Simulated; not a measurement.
# LaSi2Ni2: where the electrons are, part 2 of 3

For LaSi2Ni2 at its listed geometry, this session asks how the density differs from that of free atoms, which states sit where, where an added electron goes, how the functional moves the density, how compression changes the bonding charge and how the density follows a moved atom.

DFT PBE, scalar-relativistic, plane waves, PAW.

### Step 6. The same cell with r2SCAN

The COD entry's cell or inner coordinates are ideal or old and differ from later refinements, so a difference from it is no clean test against experiment.

Input file input.yaml:

```yaml
crystal:
  lattice:
    - [4.103, 0.0, 0.0]
    - [0.0, 4.103, 0.0]
    - [-2.0515, -2.0515, 4.849]
  atoms:
    - { symbol: La, position: [0.0, 0.0, 0.0] }
    - { symbol: Si, position: [0.375, 0.375, 0.75] }
    - { symbol: Si, position: [0.625, 0.625, 0.25] }
    - { symbol: Ni, position: [0.25, 0.75, 0.5] }
    - { symbol: Ni, position: [0.75, 0.25, 0.5] }
magnetization:
  spin_polarized: true
basis:
  ecutwfc: 500
  fft_grid_basis: typed
kpoints:
  mp_grid: { grid: [10, 10, 10] }
hamiltonian:
  xc: r2scan
scf:
  occupations: { method: gaussian, width: 0.05 }
output:
  forces: true
  stress: true
  eigenvalues: true
  bader: true
  write_density: true
  volumetric_format: npy
  populations: true
```

Started as:

```bash
dft run input.yaml --threads 2 --pin off --max-ram 4096MiB --backend cpu --events-out ev --progress --plain --runs-dir out
```

The program printed:

```text
Warning: RAYON_NUM_THREADS=2 ignored (pool sized by the plan → 2); use --threads N
La: projections on atomic orbitals take those of the free atom [Kr 4d10] 4f0 5s2 5p6 5d1 6s2, of charge +0.00 (hamiltonian.pseudopotentials.projection_atoms); the dataset's partial waves leave at most 1.9e-5 of an orbital's norm unspanned inside its sphere
band count auto-derived: 35 (N_el = 55.0; filled up to band 28; 33 by the electrons, moments and atoms)
Engine: dft, aarch64-unknown-linux-gnu
Pseudopotentials: kind: paw
Pseudopotential: La, paw, valence charge 11, recommended cutoff 500 eV (meta_gga), La.paw
Pseudopotential: Si, paw, valence charge 4, recommended cutoff 500 eV (meta_gga), Si.paw
Pseudopotential: Ni, paw, valence charge 18, recommended cutoff 500 eV (meta_gga), Ni.paw
Functional definition: r2SCAN
  parameter k0 = 0.174
  parameter k1 = 0.065
  parameter a1 = 4.9479
  exchange = r2scan_x(k0 = k0, k1 = k1, a1 = a1)
  correlation = r2scan_c
Crystal: 5 atoms, lattice volume = 81.631 Å³
Basis set: ecut = 500 eV, 2097 PW (Γ), exchange–correlation on 120×120×180 points (64 copies of the dense FFT grid, shifted against one another)
Bands: 35, of which v1, the nominal top of the filled ones, is band 28 counted from 1 (27 counted from 0)
Symmetry: 16 space group operations
Space group: I4/mmm (ITA 139), of the structure as read, at distance tolerance 4.3e-5 Å
k-points: 102 of 1000
Non-local potential: La, projectors of the file, l = 0: 3, l = 1: 2, l = 2: 2, l = 3: 3
Non-local potential: Si, projectors of the file, l = 0: 2, l = 1: 2, l = 2: 2
Non-local potential: Ni, projectors of the file, l = 0: 3, l = 1: 2, l = 2: 3, l = 3: 1
PAW form: soft (Blöchl's): semilocal exchange-correlation on the pseudo side does not see the compensation charge
PAW frozen core: La, regenerated for the run's functional (the file was generated under x = pbe(κ = 0.804, μ = 0.2195149727645171), c = pbe(β = 0.06672455060314922))
PAW frozen core: Si, regenerated for the run's functional (the file was generated under x = pbe(κ = 0.804, μ = 0.2195149727645171), c = pbe(β = 0.06672455060314922))
PAW frozen core: Ni, regenerated for the run's functional (the file was generated under x = pbe(κ = 0.804, μ = 0.2195149727645171), c = pbe(β = 0.06672455060314922))
PAW one-centre angular grid: La, 974 points (default); XC on 160 Gauss nodes
PAW one-centre angular grid: Si, 302 points (default); XC on 160 Gauss nodes
PAW one-centre angular grid: Ni, 590 points (default); XC on 160 Gauss nodes
Initial density: superposition of atomic densities (chi_scale 0.1, normalization cell, long waves kept (reshape's long-wave potential 0.00 eV rms))
Initial wavefunctions: pseudopotential atomic-orbital guess
Functional: x = r2scan, c = r2scan; τ floored in thin density (d = 2e-4 eV/Å³)
iter 1 solved again at ethr=1.91e-3 eV; its pass at ethr=3.10e-3 eV (dr2=1.05e0 eV) is discarded
SCF iter   1: F=—  HF=-19236.794487 eV  |F-HF|=—  |Δ(HF+E_count)|=         —  Δρ=1.82e-2 (↑1.82e-2 ↓1.82e-2)  dr2=1.09e0  dr2_τ=1.96e-2  dr2_m=0.00e0  M=0.000 μB ∫|m|=0.000 μB  β_m=0.30  ethr=1.91e-3  ⟨swp⟩=1.0  Hψ=18565  notcnv=0
preconditioner: auto → Kerker (q_TF=auto, 2.555 Å⁻¹)  [metal: Δε(μ)=0.003 eV  Ē_g=7.654 eV  σ=0.050 eV  W_gap=0.04  n_scr=30 (ndim 8)  ℏωp=25.0 eV  f_vac=0.000  D(μ)=4.96/eV (n_scr^D=36)]
spin=Collinear: Kerker preconditioning applied to the charge; magnetization (m = ρ↑ − ρ↓) channel mixes plain (no charge-response kernel on spin).
SCF iter   2: F=—  HF=-19237.107889 eV  |F-HF|=—  |Δ(HF+E_count)|=   3.13e-1  Δρ=2.08e-2 (↑2.08e-2 ↓2.08e-2)  dr2=1.02e0  dr2_τ=1.21e-3  dr2_m=0.00e0  M=0.000 μB ∫|m|=0.000 μB  β_m=0.28  ethr=1.91e-3  ⟨swp⟩=2.5  Hψ=5716  notcnv=0  defer=3
SCF iter   3: F=—  HF=-19234.584249 eV  |F-HF|=—  |Δ(HF+E_count)|=    2.52e0  Δρ=8.69e-2 (↑5.81e-2 ↓8.69e-2)  dr2=1.30e0  dr2_τ=2.82e-2  dr2_m=3.82e0  M=3.763 μB ∫|m|=3.763 μB  ethr=1.85e-3  ⟨swp⟩=2.0  Hψ=4851  notcnv=0  defer=266
Mixer restart at iter 3: flushing history
SCF iter   4: F=—  HF=-19236.806216 eV  |F-HF|=—  |Δ(HF+E_count)|=         —  Δρ=2.82e-2 (↑2.82e-2 ↓2.06e-2)  dr2=7.88e-1  dr2_τ=7.08e-3  dr2_m=2.42e-1  M=1.787 μB ∫|m|=1.840 μB  β_m=0.28  ethr=1.85e-3  ⟨swp⟩=4.2  Hψ=15934  notcnv=0  defer=351
SCF iter   5: F=—  HF=-19236.862652 eV  |F-HF|=—  |Δ(HF+E_count)|=   5.64e-2  Δρ=3.57e-2 (↑1.60e-2 ↓3.57e-2)  dr2=5.14e-1  dr2_τ=3.00e-3  dr2_m=3.97e-1  M=1.419 μB ∫|m|=1.480 μB  β_m=0.38  ethr=1.43e-3  ⟨swp⟩=2.3  Hψ=11565  notcnv=0  defer=487
SCF iter   6: F=—  HF=-19237.005104 eV  |F-HF|=—  |Δ(HF+E_count)|=   1.42e-1  Δρ=1.84e-2 (↑1.84e-2 ↓1.11e-2)  dr2=2.60e-1  dr2_τ=8.94e-4  dr2_m=1.09e-1  M=1.393 μB ∫|m|=1.469 μB  β_m=0.10  ethr=9.35e-4  ⟨swp⟩=2.6  Hψ=10386  notcnv=0  defer=499
SCF iter   7: F=—  HF=-19237.054146 eV  |F-HF|=—  |Δ(HF+E_count)|=   4.90e-2  Δρ=1.16e-2 (↑1.13e-2 ↓1.16e-2)  dr2=7.32e-2  dr2_τ=4.48e-4  dr2_m=8.18e-2  M=1.271 μB ∫|m|=1.353 μB  β_m=0.40  ethr=4.73e-4  ⟨swp⟩=2.0  Hψ=9609  notcnv=0  defer=496
SCF iter   8: F=—  HF=-19237.139094 eV  |F-HF|=—  |Δ(HF+E_count)|=   8.49e-2  Δρ=7.83e-3 (↑4.47e-3 ↓7.83e-3)  dr2=1.43e-2  dr2_τ=2.26e-4  dr2_m=2.63e-2  M=0.930 μB ∫|m|=1.052 μB  β_m=0.38  ethr=1.33e-4  ⟨swp⟩=2.8  Hψ=11496  notcnv=0  defer=499
SCF iter   9: F=—  HF=-19237.148380 eV  |F-HF|=—  |Δ(HF+E_count)|=   9.29e-3  Δρ=5.38e-3 (↑4.68e-3 ↓5.38e-3)  dr2=2.22e-3  dr2_τ=1.18e-4  dr2_m=1.79e-2  M=0.824 μB ∫|m|=0.953 μB  β_m=0.69  ethr=2.60e-5  ⟨swp⟩=2.1  Hψ=10958  notcnv=0  defer=507
SCF iter  10: F=—  HF=-19237.157708 eV  |F-HF|=—  |Δ(HF+E_count)|=   9.33e-3  Δρ=5.72e-3 (↑3.78e-3 ↓5.72e-3)  dr2=3.97e-3  dr2_τ=1.26e-4  dr2_m=1.61e-2  M=0.720 μB ∫|m|=0.833 μB  β_m=0.64  ethr=4.04e-6  ⟨swp⟩=2.1  Hψ=12110  notcnv=0  defer=508
SCF iter  11: F=—  HF=-19237.167220 eV  |F-HF|=—  |Δ(HF+E_count)|=   9.51e-3  Δρ=7.29e-3 (↑2.14e-3 ↓7.29e-3)  dr2=2.05e-2  dr2_τ=1.24e-4  dr2_m=1.60e-2  M=0.589 μB ∫|m|=0.679 μB  β_m=0.50  ethr=4.04e-6  ⟨swp⟩=2.0  Hψ=13140  notcnv=0  defer=510
SCF iter  12: F=—  HF=-19237.171358 eV  |F-HF|=—  |Δ(HF+E_count)|=   4.14e-3  Δρ=2.78e-3 (↑2.78e-3 ↓2.62e-3)  dr2=1.55e-4  dr2_τ=3.37e-5  dr2_m=5.36e-3  M=0.491 μB ∫|m|=0.569 μB  β_m=0.33  ethr=4.04e-6  ⟨swp⟩=2.1  Hψ=13249  notcnv=0  defer=526
SCF iter  13: F=—  HF=-19237.175571 eV  |F-HF|=—  |Δ(HF+E_count)|=   4.21e-3  Δρ=2.56e-3 (↑2.56e-3 ↓7.78e-4)  dr2=2.73e-3  dr2_τ=1.75e-5  dr2_m=1.81e-3  M=0.364 μB ∫|m|=0.433 μB  β_m=0.98  ethr=2.82e-7  ⟨swp⟩=3.1  Hψ=16350  notcnv=0  defer=530
SCF iter  14: F=—  HF=-19237.180562 eV  |F-HF|=—  |Δ(HF+E_count)|=   4.99e-3  Δρ=3.68e-3 (↑3.68e-3 ↓3.15e-3)  dr2=2.82e-2  dr2_τ=4.21e-5  dr2_m=6.51e-4  M=0.150 μB ∫|m|=0.181 μB  β_m=0.47  ethr=2.82e-7  ⟨swp⟩=3.3  Hψ=17657  notcnv=0  defer=533  recentre
SCF iter  15: F=—  HF=-19237.178877 eV  |F-HF|=—  |Δ(HF+E_count)|=   1.69e-3  Δρ=2.14e-3 (↑2.14e-3 ↓1.42e-3)  dr2=6.78e-3  dr2_τ=1.05e-5  dr2_m=4.13e-4  M=0.105 μB ∫|m|=0.140 μB  β_m=0.27  ethr=2.82e-7  ⟨swp⟩=2.4  Hψ=13539  notcnv=0  defer=528
SCF iter  16: F=—  HF=-19237.178455 eV  |F-HF|=—  |Δ(HF+E_count)|=   4.23e-4  Δρ=2.13e-3 (↑1.58e-3 ↓2.13e-3)  dr2=8.83e-3  dr2_τ=1.25e-5  dr2_m=1.82e-4  M=-0.098 μB ∫|m|=0.104 μB  β_m=0.97  ethr=2.82e-7  ⟨swp⟩=3.0  Hψ=15578  notcnv=0  defer=527
SCF iter  17: F=—  HF=-19237.175780 eV  |F-HF|=—  |Δ(HF+E_count)|=   2.67e-3  Δρ=4.93e-3 (↑1.90e-3 ↓4.93e-3)  dr2=3.11e-2  dr2_τ=5.30e-5  dr2_m=2.62e-3  M=-0.438 μB ∫|m|=0.520 μB  β_m=0.99  ethr=2.82e-7  ⟨swp⟩=4.2  Hψ=20562  notcnv=0  defer=525  recentre
SCF iter  18: F=—  HF=-19237.176474 eV  |F-HF|=—  |Δ(HF+E_count)|=   6.94e-4  Δρ=2.37e-3 (↑4.96e-4 ↓2.37e-3)  dr2=6.46e-3  dr2_τ=1.05e-5  dr2_m=6.88e-4  M=-0.348 μB ∫|m|=0.403 μB  β_m=0.86  ethr=2.82e-7  ⟨swp⟩=3.0  Hψ=15168  notcnv=0  defer=522
SCF iter  19: F=—  HF=-19237.178378 eV  |F-HF|=—  |Δ(HF+E_count)|=   1.90e-3  Δρ=2.52e-3 (↑2.52e-3 ↓7.65e-4)  dr2=6.40e-3  dr2_τ=1.47e-5  dr2_m=6.11e-4  M=-0.225 μB ∫|m|=0.260 μB  β_m=0.93  ethr=2.82e-7  ⟨swp⟩=3.0  Hψ=14634  notcnv=0  defer=522
SCF iter  20: F=—  HF=-19237.179685 eV  |F-HF|=—  |Δ(HF+E_count)|=   1.31e-3  Δρ=1.95e-3 (↑1.95e-3 ↓9.23e-4)  dr2=5.13e-3  dr2_τ=9.17e-6  dr2_m=2.16e-4  M=-0.075 μB ∫|m|=0.088 μB  β_m=0.96  ethr=2.82e-7  ⟨swp⟩=3.0  Hψ=14468  notcnv=0  defer=522
SCF iter  21: F=—  HF=-19237.179496 eV  |F-HF|=—  |Δ(HF+E_count)|=   1.90e-4  Δρ=7.59e-4 (↑1.31e-4 ↓7.59e-4)  dr2=4.55e-4  dr2_τ=9.15e-7  dr2_m=8.54e-5  M=0.049 μB ∫|m|=0.057 μB  β_m=0.68  ethr=2.82e-7  ⟨swp⟩=3.1  Hψ=14665  notcnv=0  defer=521
SCF iter  22: F=—  HF=-19237.179556 eV  |F-HF|=—  |Δ(HF+E_count)|=   6.03e-5  Δρ=1.25e-4 (↑1.25e-4 ↓6.55e-5)  dr2=5.58e-6  dr2_τ=7.79e-8  dr2_m=5.46e-6  M=-0.006 μB ∫|m|=0.008 μB  β_m=0.84  ethr=2.82e-7  ⟨swp⟩=2.1  Hψ=12380  notcnv=0  defer=518
Mixer restart at iter 22: flushing history
SCF iter  23: F=—  HF=-19237.179577 eV  |F-HF|=—  |Δ(HF+E_count)|=         —  Δρ=1.36e-4 (↑1.36e-4 ↓1.36e-4)  dr2=4.80e-5  dr2_τ=8.23e-8  dr2_m=0.00e0  M=0.000 μB ∫|m|=0.000 μB  β_m=0.84  ethr=1.01e-8  ⟨swp⟩=7.7  Hψ=12956  notcnv=0  defer=212
SCF iter  24: F=—  HF=-19237.179615 eV  |F-HF|=—  |Δ(HF+E_count)|=   3.82e-5  Δρ=4.33e-4 (↑4.33e-4 ↓4.33e-4)  dr2=4.29e-4  dr2_τ=4.17e-7  dr2_m=0.00e0  M=0.000 μB ∫|m|=0.000 μB  β_m=0.53  ethr=1.01e-8  ⟨swp⟩=3.0  Hψ=7892  notcnv=0  defer=206  recentre
SCF iter  25: F=—  HF=-19237.179573 eV  |F-HF|=—  |Δ(HF+E_count)|=   4.14e-5  Δρ=4.86e-5 (↑4.86e-5 ↓4.86e-5)  dr2=6.68e-6  dr2_τ=7.68e-9  dr2_m=0.00e0  M=0.000 μB ∫|m|=0.000 μB  β_m=0.56  ethr=1.01e-8  ⟨swp⟩=3.0  Hψ=6766  notcnv=0  defer=206
SCF iter  26: F=—  HF=-19237.179573 eV  |F-HF|=—  |Δ(HF+E_count)|=   4.19e-7  Δρ=1.10e-5 (↑1.10e-5 ↓1.10e-5)  dr2=2.19e-7  dr2_τ=4.74e-10  dr2_m=0.00e0  M=0.000 μB ∫|m|=0.000 μB  β_m=0.78  ethr=1.01e-8  ⟨swp⟩=2.0  Hψ=4270  notcnv=0  defer=206
SCF iter  27: F=-19237.179573 eV  HF=-19237.179573 eV  |F-HF|=2.08e-9  |Δ(HF+E_count)|=   2.43e-8  Δρ=1.06e-6 (↑1.06e-6 ↓1.06e-6)  dr2=4.77e-9  dr2_τ=5.28e-11  dr2_m=0.00e0  M=0.000 μB ∫|m|=0.000 μB  ethr=1.82e-10  ⟨swp⟩=8.0  Hψ=17609  notcnv=0
SCF 1 converged in 27 iterations: F = -19237.179573 eV  dr2 = 4.77e-9
SCF converged after 27 iterations
Magnetization: 0.0000 μB (27.5000 up, 27.5000 down)
Absolute magnetization: 0.0000 μB (∫|ρ↑−ρ↓|)
Spin contamination: 0.0000 ħ² per cell (⟨S²⟩ above its minimum at these occupations)
Per-site moments (μB) at R_I (Å): [(0.0, 1.297038972679846), (0.0, 0.9829453760185904), (0.0, 0.9829453760185904), (0.0, 0.9829453760185904), (0.0, 0.9829453760185904)]
Free energy (F): -19237.179573 eV
Harris-Foulkes:  -19237.179573 eV  (|F-HF|=2.08e-9)
Internal energy: -19237.174621 eV  (E = F + TS)
E sigma→0 (E₀):  -19237.177097 eV
Entropy (-TS):   -0.004952 eV (-0.990 meV/atom)
Fermi energy:    13.135505 eV
--- Per-component energies (eV) ---
  E_band       = -749.111921
  E_kinetic    = 845.024517
  E_local      = -10149.958152  (includes V_loc(G=0)·N_el)
  E_nonlocal   = 1426.127493
  E_hartree    = 4397.835104
  E_xc         = -395.544370
  E_vxc        = -498.273505  (∫ρ·V_xc dr)
  E_paw        = -9769.227982  (= ΣΔE_a)
  E_vpaw       = -1197.521625  (= ΣTr[D̂ρ^β])
  E_aug_tail   = 0.000492  (compensation charges beyond the density's cutoff)
  E_vtau       = 29.816315  (kinetic-family band-sum trace: ∫τ·v_τ [+ j·A + Jᵃ·Aᵃ] dr)
  E_ewald      = -5590.747233
  E_core_change = -0.684491  (= ΣΔE_core)
  E_smearing   = -0.004952  (= −TS)
  E_closure    = 0.000000  (closes the sum)
  Σ components = -19237.179573   (vs F -19237.179573, Δ=0.00e0)
--- Forces (eV/Å), atoms counted from 1 ---
  atom   1  La    -0.00000000    -0.00000000     0.00000000
  atom   2  Si    -0.00000000     0.00000000    -1.04992105
  atom   3  Si    -0.00000000     0.00000000     1.04992105
  atom   4  Ni     0.00000000     0.00000000     0.00000000
  atom   5  Ni     0.00000000     0.00000000    -0.00000000
  max |Σ_I F_I| component: 1.73e-18 eV/Å
--- Stress (GPa, compression-positive) ---
       -1.459664       0.000000       0.000000
        0.000000      -1.459664       0.000000
        0.000000       0.000000      -1.557127
  P = ⅓ Tr σ = -1.4922 GPa (-14.922 kbar)
--- Band table (eV; the first three rows and the last of 204) ---
  k-point 0 ↑: bands = ["-93.5454", "-93.5428", "-52.4913", "-52.4875", "-52.4680", "-52.4680", "-52.4483", "-52.4483", "-19.7774", "-3.2582", "-3.0603", "-3.0603", "2.3349", "6.6739", "7.5308", "10.1375", "10.1375", "10.4311", "10.9119", "10.9119", "11.4138", "11.4355", "11.7047", "11.8696", "11.9055", "11.9055", "12.4323", "12.6361", "14.4187", "14.4187", "15.4209", "16.4424", "16.6496", "16.6496", "16.6541"]
  k-point 1 ↑: bands = ["-93.5454", "-93.5428", "-52.4913", "-52.4875", "-52.4680", "-52.4680", "-52.4483", "-52.4483", "-19.7771", "-3.2753", "-3.0606", "-3.0606", "2.4177", "6.2728", "7.9484", "10.1171", "10.1171", "10.4349", "10.8914", "10.8914", "11.2712", "11.2742", "11.8755", "11.8786", "11.9589", "11.9589", "12.4323", "12.7902", "14.5136", "14.5136", "15.4503", "16.4430", "16.6405", "16.6495", "16.6495"]
  k-point 2 ↑: bands = ["-93.5454", "-93.5428", "-52.4913", "-52.4875", "-52.4680", "-52.4680", "-52.4483", "-52.4483", "-19.7763", "-3.3192", "-3.0613", "-3.0613", "2.6520", "5.6728", "8.5456", "10.0682", "10.0682", "10.4450", "10.8384", "10.8384", "11.0120", "11.0197", "11.8862", "12.0998", "12.0998", "12.2161", "12.4323", "13.0993", "14.7816", "14.7816", "15.5337", "16.4450", "16.5993", "16.6046", "16.6461"]
  k-point 101 ↓: bands = ["-93.5441", "-93.5441", "-52.4893", "-52.4893", "-52.4701", "-52.4701", "-52.4465", "-52.4465", "-19.7168", "-3.4689", "-3.4579", "-3.1541", "3.7538", "6.3225", "8.0830", "8.2839", "10.1518", "10.6605", "10.7302", "10.7582", "11.0690", "11.0717", "11.3648", "11.6415", "11.6476", "12.0806", "12.2810", "12.7672", "12.7704", "15.4558", "16.1358", "16.2510", "16.4981", "16.5024", "16.5974"]
--- Löwdin populations: 5 sites ---
  site symbol       q [e]    m [muB]
     0     La     10.9529     0.0000
     1     Si      4.3258     0.0000
     2     Si      4.3258     0.0000
     3     Ni     17.4729     0.0000
     4     Ni     17.4729     0.0000
  spilling = 0.008177 (of n_electrons = 55.000000)
--- Bader charges: 5 sites ---
  site symbol  charge [e]  shift [e]    m [muB]
     0     La      1.5175     0.0000     0.0000
     1     Si     -0.3377     0.0068     0.0000
     2     Si     -0.3379     0.0068     0.0000
     3     Ni     -0.4210     0.0068     0.0000
     4     Ni     -0.4210     0.0068     0.0000
  estimated error of the sums over rays = 9.3e-4 e
```

Wall time 1.9 min (2 threads of Arm Neoverse V1, shared host); peak memory 0.89 GiB.

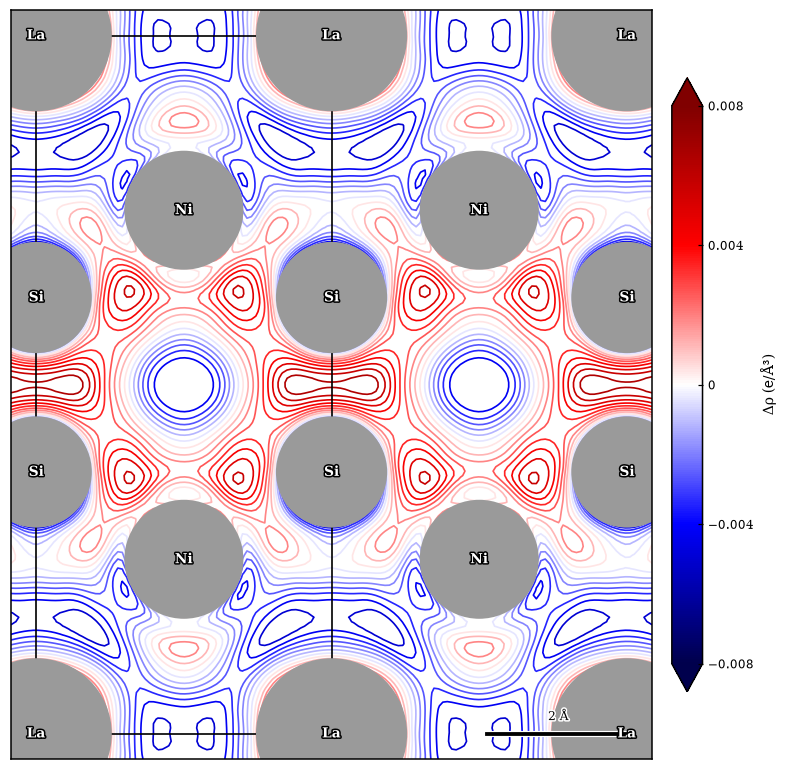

LaSi2Ni2: difference of two self-consistent densities at the same geometry, ρ(r2SCAN) − ρ(PBE), on the (100) plane of the conventional cell. Grey discs cover the cores, where the PAW densities can't be compared.

Both runs: unnamed code, plane waves and PAW, same cutoff and k-points.

How does the change of level move the electrons?

r2SCAN has more density 1.3 Å from a Si nucleus (up to 0.007 e/Å³) and less 1.6 Å from a La nucleus (by 0.006 e/Å³).
Bader charges are La +1.43, Si −0.30 and Ni −0.41 e with PBE and La +1.52, Si −0.34 and Ni −0.42 e with r2SCAN.

### Step 7. The cell at 85 % of its volume

Fractional coordinates and the k mesh are kept.

Input file input.yaml:

```yaml
crystal:
  lattice:
    - [3.8866415772, 0.0, 0.0]
    - [0.0, 3.8866415772, 0.0]
    - [-1.9433207886, -1.9433207886, 4.5933036821]
  atoms:
    - { symbol: La, position: [0.0, 0.0, 0.0] }
    - { symbol: Si, position: [0.375, 0.375, 0.75] }
    - { symbol: Si, position: [0.625, 0.625, 0.25] }
    - { symbol: Ni, position: [0.25, 0.75, 0.5] }
    - { symbol: Ni, position: [0.75, 0.25, 0.5] }
magnetization:
  spin_polarized: true
basis:
  ecutwfc: 500
  fft_grid_basis: typed
kpoints:
  mp_grid: { grid: [10, 10, 10] }
hamiltonian:
  xc: pbe
scf:
  occupations: { method: gaussian, width: 0.05 }
output:
  forces: true
  stress: true
  eigenvalues: true
  bader: true
  write_density: true
  volumetric_format: npy
  populations: true
  elf: true
```

Started as:

```bash
dft run input.yaml --threads 2 --pin off --max-ram 4096MiB --backend cpu --events-out ev --progress --plain --runs-dir out
```

The program printed, cut to the lines that bear on the results:

```text
Warning: RAYON_NUM_THREADS=2 ignored (pool sized by the plan → 2); use --threads N
La: projections on atomic orbitals take those of the free atom [Kr 4d10] 4f0 5s2 5p6 5d1 6s2, of charge +0.00 (hamiltonian.pseudopotentials.projection_atoms); the dataset's partial waves leave at most 1.9e-5 of an orbital's norm unspanned inside its sphere
band count auto-derived: 35 (N_el = 55.0; filled up to band 28; 33 by the electrons, moments and atoms)
[...]
[... 1 set-up line as earlier in the session ...]
[...]
     1     Si      4.1706     0.0000
     2     Si      4.1706     0.0000
     3     Ni     17.4530     0.0000
     4     Ni     17.4530     0.0000
  spilling = 0.008180 (of n_electrons = 55.000000)
--- Bader charges: 5 sites ---
  site symbol  charge [e]  shift [e]    m [muB]
     0     La      1.2881     0.0000     0.0000
     1     Si     -0.0546     0.0065     0.0000
     2     Si     -0.0545     0.0065     0.0000
     3     Ni     -0.5895     0.0065     0.0000
     4     Ni     -0.5895     0.0065     0.0000
  estimated error of the sums over rays = 1.3e-3 e
```

Run time: 54 s. Hardware: 2 threads of Arm Neoverse V1, shared host; peak memory 0.72 GiB.

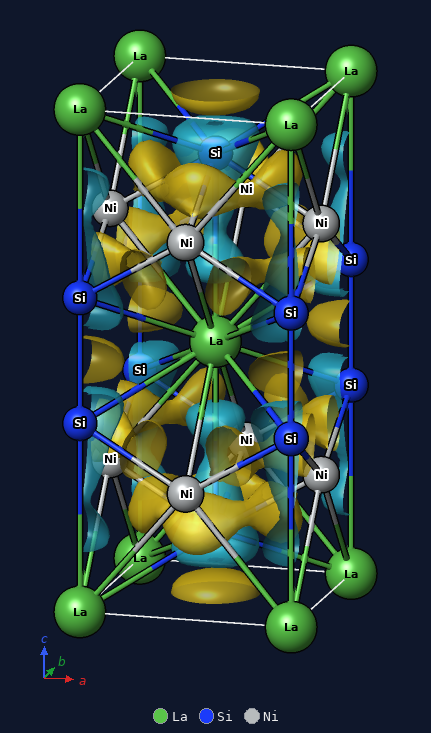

Density of the crystal less the sum of free-atom densities: yellow surfaces at +0.03 and cyan ones at −0.03 e/Å³, in the conventional cell seen slightly off an axis (the regions close to the nuclei are left out).

Read the map: where is density gained and where lost?

- Ni–Si (2.26 Å): Δρ is +0.06 e/Å³ at the midpoint.
- Si–Si (2.30 Å): Δρ is +0.11 e/Å³ at the midpoint, where it peaks: a build-up of bond charge, the mark of a shared pair.
- La–Si (2.98 Å): Δρ is about zero at the midpoint: little charge gathers at the midpoint.
- Outside the cores the largest gain is 0.11 e/Å³, 1.1 Å from a Si nucleus, and the largest loss 0.08 e/Å³, at the edge of the Si core regions.
- The rearranged charge, half the integral of |Δρ|, is about 0.12 e an atom.
- Bader charges: La +1.29, Si −0.06 and Ni −0.59 e.

[end of part 2 of 3]
